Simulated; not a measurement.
**Magnetic state of CrTe from several starts**

Wanted: the moments of CrTe and the energy of each order that was tried.

Program: an electronic-structure code. Level of theory: PBEsol with U = 3.5 eV on Cr d; plane-wave spin-polarised DFT, collinear, default PAW files, self-consistent single point. Results are calculated unless marked as measured.

**What experiment says.**

“Strong intrinsic room-temperature ferromagnetism in freestanding non-van der Waals ultrathin 2D crystals” (2021, pmc:8478980) reports for CrTe, NiAs-type hexagonal, by vibrating sample magnetometry (bulk CrTe grown from CrCl3 and Te, 2 K): moment (saturation moment per Cr, bulk) about 2.3 μB [saturation magnetization of bulk powder-grown sample converted to moment per Cr].

This is a report of a sequence of runs, with most program output left out.

**1. The structure**

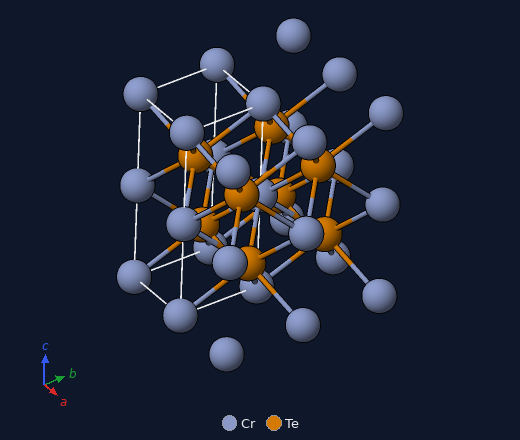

Start, viewed slightly off an axis; chromium light blue, tellurium orange. 2×2×1 cells are drawn. Bonds to atoms that aren't drawn are left out. Some periodic images of atoms are drawn too.

**2. Order 1, typed as ferro ++**

The first start has every moment pointing the same way.

File input.yaml:

```yaml
crystal:
  lattice:
    - [3.981, 0.0, 0.0]
    - [-1.9905, 3.4476471325, 0.0]
    - [0.0, 0.0, 6.211]
  atoms:
    - { symbol: Cr, position: [0.0, 0.0, 0.0], spin: 3.0 }
    - { symbol: Cr, position: [0.0, 0.0, 0.5], spin: 3.0 }
    - { symbol: Te, position: [0.3333333333, 0.6666666667, 0.25] }
    - { symbol: Te, position: [0.6666666667, 0.3333333333, 0.75] }
magnetization:
  spin_polarized: true
kpoints:
  mp_grid: { grid: [8, 8, 4] }
hamiltonian:
  xc: pbesol
  hubbard: { sites: [{ species: Cr, l: d, u_eff: 3.5 }] }
scf:
  occupations: { method: fermi_dirac, width: 0.05 }
checkpoint:
  write: ground.run
  compress: false
  write_wavefunctions: false
  write_every: 100000
```

Command:

```bash
dft run input.yaml --threads 4 --pin off --max-ram 8192MiB --backend cpu --events-out ev --progress --plain --runs-dir out
```

Elapsed: 3.8 s, on 4 threads of Arm Neoverse V2, shared host; peak memory 0.53 GiB.

Site moment by atom:

```tsv
atom	site moment (μB)
Cr1	3.86
Cr2	3.86
Te3	-0.21
Te4	-0.21
```

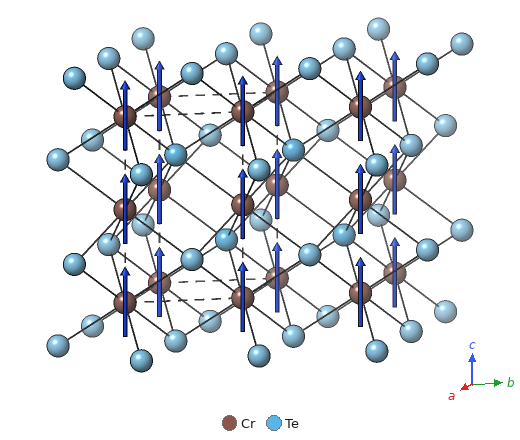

Site moment as arrows, the longest 3.86 μB. Up and down stand for the sign. Arrows give size and sign along the axis of quantisation, drawn up and down the page. 1×2×1 cells are drawn. Some periodic images of atoms are drawn too.

The run ends ferromagnetic, with moments up to 3.86 μB.

**3. Order 2, typed as antiferro q=(0,1/2,0) +−−+**

Wavevectors q are in fractions of the reciprocal vectors of the first cell as typed.

Opposed moments come next; the k mesh has the same density, so that energies compare.

The shells start from the occupation matrices of the lowest run so far, in the hope that the orders share one orbital state.

This order needs a doubled cell of 8 atoms.

File input.yaml:

```yaml
crystal:
  lattice:
    - [3.981, 0.0, 0.0]
    - [-3.981, 6.895294265, 0.0]
    - [0.0, 0.0, 6.211]
  atoms:
    - { symbol: Cr, position: [0.0, 0.0, 0.0], spin: 3.0 }
    - { symbol: Cr, position: [0.0, 0.5, 0.0], spin: -3.0 }
    - { symbol: Cr, position: [0.0, 0.0, 0.5], spin: -3.0 }
    - { symbol: Cr, position: [0.0, 0.5, 0.5], spin: 3.0 }
    - { symbol: Te, position: [0.3333333333, 0.3333333334, 0.25] }
    - { symbol: Te, position: [0.3333333333, 0.8333333333, 0.25] }
    - { symbol: Te, position: [0.6666666667, 0.1666666666, 0.75] }
    - { symbol: Te, position: [0.6666666667, 0.6666666666, 0.75] }
magnetization:
  spin_polarized: true
kpoints:
  mp_grid: { grid: [8, 4, 4] }
hamiltonian:
  xc: pbesol
  hubbard:
    occupation_matrices:
      a0_more:
        matrix:
          - [0.9763, 0.0, 0.0, 0.0, 0.0]
          - [0.0, 0.8839, 0.0, 0.0, -0.0695]
          - [0.0, 0.0, 0.8839, -0.0695, 0.0]
          - [0.0, 0.0, -0.0695, 0.9322, 0.0]
          - [0.0, -0.0695, 0.0, 0.0, 0.9322]
      a0_less:
        matrix:
          - [0.0425, 0.0, 0.0, 0.0, 0.0]
          - [0.0, 0.0981, 0.0, 0.0, 0.0469]
          - [0.0, 0.0, 0.0981, 0.0469, 0.0]
          - [0.0, 0.0, 0.0469, 0.0663, 0.0]
          - [0.0, 0.0469, 0.0, 0.0, 0.0663]
      a1_more:
        matrix:
          - [0.9763, 0.0, 0.0, 0.0, 0.0]
          - [0.0, 0.8839, 0.0, 0.0, 0.0695]
          - [0.0, 0.0, 0.8839, 0.0695, 0.0]
          - [0.0, 0.0, 0.0695, 0.9322, 0.0]
          - [0.0, 0.0695, 0.0, 0.0, 0.9322]
      a1_less:
        matrix:
          - [0.0425, 0.0, 0.0, 0.0, 0.0]
          - [0.0, 0.0981, 0.0, 0.0, -0.0469]
          - [0.0, 0.0, 0.0981, -0.0469, 0.0]
          - [0.0, 0.0, -0.0469, 0.0663, 0.0]
          - [0.0, -0.0469, 0.0, 0.0, 0.0663]
    sites:
      - { site: 0, l: d, u_eff: 3.5, starting_ns: [{ spin: up, occupation_matrix: a0_more }, { spin: down, occupation_matrix: a0_less }] }
      - { site: 1, l: d, u_eff: 3.5, starting_ns: [{ spin: up, occupation_matrix: a0_less }, { spin: down, occupation_matrix: a0_more }] }
      - { site: 2, l: d, u_eff: 3.5, starting_ns: [{ spin: up, occupation_matrix: a1_less }, { spin: down, occupation_matrix: a1_more }] }
      - { site: 3, l: d, u_eff: 3.5, starting_ns: [{ spin: up, occupation_matrix: a1_more }, { spin: down, occupation_matrix: a1_less }] }
scf:
  occupations: { method: fermi_dirac, width: 0.05 }
  lower_state_search: "off"
checkpoint:
  write: ground.run
  compress: false
  write_wavefunctions: false
  write_every: 100000
```

It took 11 s on 4 threads; peak memory 1.3 GiB.

Site moment by atom:

```tsv
atom	site moment (μB)
Cr1	3.81
Cr2	-3.81
Cr3	-3.81
Cr4	3.81
Te5	0.00
Te6	0.00
Te7	0.00
Te8	0.00
```

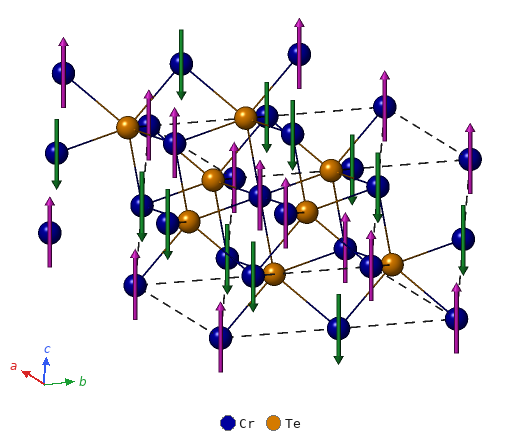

Site moment as arrows, the longest 3.81 μB. Up and down stand for the sign. Arrows give size and sign along the axis of quantisation, drawn up and down the page. The two directions have two colours. Bonds to atoms that aren't drawn are left out. 2×1×1 cells are drawn. Some periodic images of atoms are drawn too.

The run ends antiferromagnetic, with moments up to 3.81 μB, 69.2 meV an atom above the first run in free energy.

**4. Start 3: antiferro +−**

A self-consistent run from these starting moments shows which magnetic state they lead to.

The shells start from the occupation matrices of the lowest run so far, in the hope that the orders share one orbital state.

File input.yaml:

```yaml
crystal:
  lattice:
    - [3.981, 0.0, 0.0]
    - [-1.9905, 3.4476471325, 0.0]
    - [0.0, 0.0, 6.211]
  atoms:
    - { symbol: Cr, position: [0.0, 0.0, 0.0], spin: 3.0 }
    - { symbol: Cr, position: [0.0, 0.0, 0.5], spin: -3.0 }
    - { symbol: Te, position: [0.3333333333, 0.6666666667, 0.25] }
    - { symbol: Te, position: [0.6666666667, 0.3333333333, 0.75] }
magnetization:
  spin_polarized: true
kpoints:
  mp_grid: { grid: [8, 8, 4] }
hamiltonian:
  xc: pbesol
  hubbard:
    occupation_matrices:
      a0_more:
        matrix:
          - [0.9763, 0.0, 0.0, 0.0, 0.0]
          - [0.0, 0.8839, 0.0, 0.0, -0.0695]
          - [0.0, 0.0, 0.8839, -0.0695, 0.0]
          - [0.0, 0.0, -0.0695, 0.9322, 0.0]
          - [0.0, -0.0695, 0.0, 0.0, 0.9322]
      a0_less:
        matrix:
          - [0.0425, 0.0, 0.0, 0.0, 0.0]
          - [0.0, 0.0981, 0.0, 0.0, 0.0469]
          - [0.0, 0.0, 0.0981, 0.0469, 0.0]
          - [0.0, 0.0, 0.0469, 0.0663, 0.0]
          - [0.0, 0.0469, 0.0, 0.0, 0.0663]
      a1_more:
        matrix:
          - [0.9763, 0.0, 0.0, 0.0, 0.0]
          - [0.0, 0.8839, 0.0, 0.0, 0.0695]
          - [0.0, 0.0, 0.8839, 0.0695, 0.0]
          - [0.0, 0.0, 0.0695, 0.9322, 0.0]
          - [0.0, 0.0695, 0.0, 0.0, 0.9322]
      a1_less:
        matrix:
          - [0.0425, 0.0, 0.0, 0.0, 0.0]
          - [0.0, 0.0981, 0.0, 0.0, -0.0469]
          - [0.0, 0.0, 0.0981, -0.0469, 0.0]
          - [0.0, 0.0, -0.0469, 0.0663, 0.0]
          - [0.0, -0.0469, 0.0, 0.0, 0.0663]
    sites:
      - { site: 0, l: d, u_eff: 3.5, starting_ns: [{ spin: up, occupation_matrix: a0_more }, { spin: down, occupation_matrix: a0_less }] }
      - { site: 1, l: d, u_eff: 3.5, starting_ns: [{ spin: up, occupation_matrix: a1_less }, { spin: down, occupation_matrix: a1_more }] }
scf:
  occupations: { method: fermi_dirac, width: 0.05 }
  lower_state_search: "off"
checkpoint:
  write: ground.run
  compress: false
  write_wavefunctions: false
  write_every: 100000
```

The job ended after 4.2 s (4 threads; peak memory 0.55 GiB; 14 s of CPU time).

Site moment by atom:

```tsv
atom	site moment (μB)
Cr1	3.81
Cr2	-3.81
Te3	0.00
Te4	0.00
```

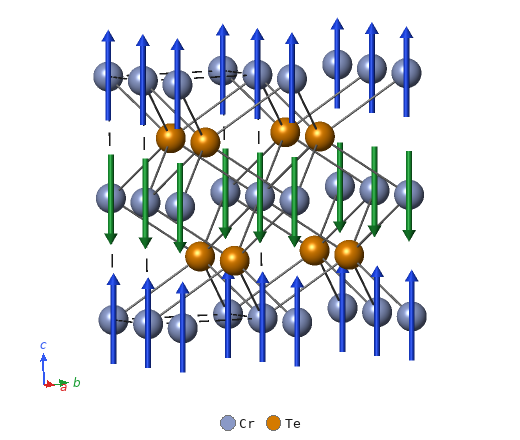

Site moment as arrows, the longest 3.81 μB. Up and down stand for the sign. Arrows give size and sign along the axis of quantisation, drawn up and down the page. The two directions have two colours. Bonds to atoms that aren't drawn are left out. 2×2×1 cells are drawn. Some periodic images of atoms are drawn too.

The run ends antiferromagnetic, with moments up to 3.81 μB, 141 meV an atom above the first run in free energy.

**5. Order 4, typed as antiferro q=(0,1/2,1/2) +−+−**

The density is converged from the given moments; the state reached depends on that start.

The shells start from the occupation matrices of the lowest run so far, in the hope that the orders share one orbital state.

This order needs a doubled cell of 8 atoms.

Changes to input.yaml since step 4:

```diff
@@ -3,9 +3,13 @@
     - [3.981, 0.0, 0.0]
-    - [-1.9905, 3.4476471325, 0.0]
-    - [0.0, 0.0, 6.211]
+    - [-3.981, 6.895294265, 0.0]
+    - [-1.9905, 3.4476471325, 6.211]
   atoms:
     - { symbol: Cr, position: [0.0, 0.0, 0.0], spin: 3.0 }
-    - { symbol: Cr, position: [0.0, 0.0, 0.5], spin: -3.0 }
-    - { symbol: Te, position: [0.3333333333, 0.6666666667, 0.25] }
-    - { symbol: Te, position: [0.6666666667, 0.3333333333, 0.75] }
+    - { symbol: Cr, position: [0.0, 0.5, 0.0], spin: -3.0 }
+    - { symbol: Cr, position: [0.0, 0.75, 0.5], spin: 3.0 }
+    - { symbol: Cr, position: [0.0, 0.25, 0.5], spin: -3.0 }
+    - { symbol: Te, position: [0.3333333333, 0.2083333333, 0.25] }
+    - { symbol: Te, position: [0.3333333333, 0.7083333333, 0.25] }
+    - { symbol: Te, position: [0.6666666667, 0.7916666666, 0.75] }
+    - { symbol: Te, position: [0.6666666667, 0.2916666666, 0.75] }
 magnetization:
@@ -13,3 +17,3 @@
 kpoints:
-  mp_grid: { grid: [8, 8, 4] }
+  mp_grid: { grid: [8, 4, 8] }
 hamiltonian:
@@ -48,3 +52,5 @@
       - { site: 0, l: d, u_eff: 3.5, starting_ns: [{ spin: up, occupation_matrix: a0_more }, { spin: down, occupation_matrix: a0_less }] }
-      - { site: 1, l: d, u_eff: 3.5, starting_ns: [{ spin: up, occupation_matrix: a1_less }, { spin: down, occupation_matrix: a1_more }] }
+      - { site: 1, l: d, u_eff: 3.5, starting_ns: [{ spin: up, occupation_matrix: a0_less }, { spin: down, occupation_matrix: a0_more }] }
+      - { site: 2, l: d, u_eff: 3.5, starting_ns: [{ spin: up, occupation_matrix: a1_more }, { spin: down, occupation_matrix: a1_less }] }
+      - { site: 3, l: d, u_eff: 3.5, starting_ns: [{ spin: up, occupation_matrix: a1_less }, { spin: down, occupation_matrix: a1_more }] }
 scf:
```

It took 20 s on 4 threads; peak memory 1.3 GiB.

The run ends antiferromagnetic, with moments up to 3.80 μB, 74.3 meV an atom above the first run in free energy.

**6. Run 5 (antiferro q=(0,0,1/2) +−+−)**

To compare like with like, the orbital state of the lowest run so far is carried over.

This order needs a doubled cell of 8 atoms.

This run holds the same structure in another cell (b 7.962 → 3.981 Å, c 7.377 → 12.422 Å, α 57.3 → 90.0°, β 105.7 → 90.0°).

input.yaml, the sections that differ from step 5:

```yaml
crystal:
  lattice:
    - [3.981, 0.0, 0.0]
    - [-1.9905, 3.4476471325, 0.0]
    - [0.0, 0.0, 12.422]
  atoms:
    - { symbol: Cr, position: [0.0, 0.0, 0.0], spin: 3.0 }
    - { symbol: Cr, position: [0.0, 0.0, 0.5], spin: -3.0 }
    - { symbol: Cr, position: [0.0, 0.0, 0.25], spin: 3.0 }
    - { symbol: Cr, position: [0.0, 0.0, 0.75], spin: -3.0 }
    - { symbol: Te, position: [0.3333333333, 0.6666666667, 0.125] }
    - { symbol: Te, position: [0.3333333333, 0.6666666667, 0.625] }
    - { symbol: Te, position: [0.6666666667, 0.3333333333, 0.375] }
    - { symbol: Te, position: [0.6666666667, 0.3333333333, 0.875] }
kpoints:
  mp_grid: { grid: [8, 8, 2] }
# magnetization, hamiltonian, scf, checkpoint: as in step 5
```

Run time: 8 s. Hardware: 4 threads; peak memory 0.81 GiB; 31 s of CPU time.

The run ends antiferromagnetic, with moments up to 3.83 μB, 67.0 meV an atom above the first run in free energy.

**7. Start 6: antiferro q=(0,1/2,0) +−+−**

The shells start from the occupation matrices of the lowest run so far, in the hope that the orders share one orbital state.

The cell is doubled to 8 atoms to hold this order.

input.yaml, the sections that differ from step 6:

```yaml
crystal:
  lattice:
    - [3.981, 0.0, 0.0]
    - [-3.981, 6.895294265, 0.0]
    - [0.0, 0.0, 6.211]
  atoms:
    - { symbol: Cr, position: [0.0, 0.0, 0.0], spin: 3.0 }
    - { symbol: Cr, position: [0.0, 0.5, 0.0], spin: -3.0 }
    - { symbol: Cr, position: [0.0, 0.0, 0.5], spin: 3.0 }
    - { symbol: Cr, position: [0.0, 0.5, 0.5], spin: -3.0 }
    - { symbol: Te, position: [0.3333333333, 0.3333333334, 0.25] }
    - { symbol: Te, position: [0.3333333333, 0.8333333333, 0.25] }
    - { symbol: Te, position: [0.6666666667, 0.1666666666, 0.75] }
    - { symbol: Te, position: [0.6666666667, 0.6666666666, 0.75] }
kpoints:
  mp_grid: { grid: [8, 4, 4] }
# magnetization, hamiltonian, scf, checkpoint: as in step 6
```

Elapsed: 18 s, on 4 threads; peak memory 1.3 GiB; 69 s of CPU time.

The run ends antiferromagnetic, with moments up to 3.80 μB, 101 meV an atom above the first run in free energy.

**8. Ranking**

Lowest of the starts tried; no proof of the ground state. Ranking, by row:

```tsv
typed order	final state	order kept	energy over the lowest (meV an atom)	energy (meV a magnetic atom)	largest moment (μB)	net moment (μB a cell)	atoms
ferro ++	ferromagnetic	yes	0	0	3.86	8	4
antiferro q=(0,0,1/2) +-+-	antiferromagnetic	yes	66.97	133.9	3.834	0	8
antiferro q=(0,1/2,0) +--+	antiferromagnetic	yes	69.19	138.4	3.81	0	8
antiferro q=(0,1/2,1/2) +-+-	antiferromagnetic	yes	74.29	148.6	3.804	0	8
antiferro q=(0,1/2,0) +-+-	antiferromagnetic	yes	101	202	3.804	0	8
antiferro +-	antiferromagnetic	yes	141.2	282.3	3.808	0	4
```

**9. Against a Heisenberg model**

Couplings from a run on the lowest state (constrained moments), the nearest shells, then any above a tenth of the largest J:

```tsv
pair	distance (Å)	mean J (meV)	range within the shell (meV)
Cr–Cr	3.11	-13.0	0
Cr–Cr	3.98	3.06	0
Cr–Cr	5.05	5.90	0
Cr–Cr	6.21	1.16	0
Cr–Cr	6.90	0.0949	0
Cr–Cr	7.38	0.899	0
Cr–Cr	7.56	0.510	0
Cr–Cr	7.96	0.257	0
Cr–Cr	9.28	0.884	1.5
```

With E = −Σ J e·e over ordered pairs, summed pair by pair out to 11.59 Å, the orders cost (meV a magnetic atom):

```tsv
typed order	self-consistent	from the couplings
ferro ++	0.0	0.0
antiferro q=(0,0,1/2) +-+-	133.9	108.5
antiferro q=(0,1/2,0) +--+	138.4	61.3
antiferro q=(0,1/2,1/2) +-+-	148.6	105.2
antiferro q=(0,1/2,0) +-+-	202.0	159.0
antiferro +-	282.3	112.9
```

**10. Outcome**

| Item | Value |
| --- | --- |
| lowest state found | ferromagnetic (typed ferro ++) |
| largest site moment in that state | 3.86 μB |
| net moment a cell in that state | 8 μB |
| next state | antiferromagnetic, 134 meV a magnetic atom higher |

What this shows: Of the runs that finished, the ferromagnetic state from the start «ferro ++» lies lowest, with moments up to 3.86 μB, 134 meV a magnetic atom below the next, an antiferromagnetic state. The moments on Cr change by no more than 2 % between the orders, so they keep their size. The couplings rank the orders otherwise than the self-consistent runs; why was not tested.

Caveats: The k meshes of the cells are not all equivalent, which blurs small differences. Only free energies at a smearing of 0.05 eV are compared; with states at the Fermi level the differences shift at zero width. Only 6 distinct end states were reached, which is no proof of the ground state: further patterns and wavevectors are not in the ranking. Computed site moments are spin alone, and a bulk measurement is set against the net moment of the parallel state; measured ones hold the orbital part as well. The cell is a database entry; whether it is the phase that this substance takes at low temperature was not checked, so the results belong to this structure alone. This state has no gap, for one spin at least. Whether the real crystal is a metal was not checked: correlation or a distortion that this level or cell lacks can open a gap in such compounds, and a U can create order in a metal.

Comparison with the measured values:

| quantity | measured | PBEsol with U = 3.5 eV on Cr d |
| --- | --- | --- |
| moment (net of the parallel state, a Cr) (μB) | 2.3 | 4.00 (+73.9 %) |

Measured values from pmc:8478980 (2021).

How well it matches: The moment is off by +73.9 %. No cell relaxation is part of this session.

[Logs and program files are shortened in this print: banners, set-up blocks, solver, clock and traceback lines can be left out without a mark of their own.]

[Logs are printed without paths, hosts, clocks, repeated set-up lines and the standing remarks that a program may print on its own settings, such as how far it seeks lower states.]

[Hosts, paths, dates, database ids (printed as entryN), source tags and the programs' standing remarks are cut or masked in the printed files.]

[Where a cell is said to come from a database of computed structures, the database is the Materials Project.]
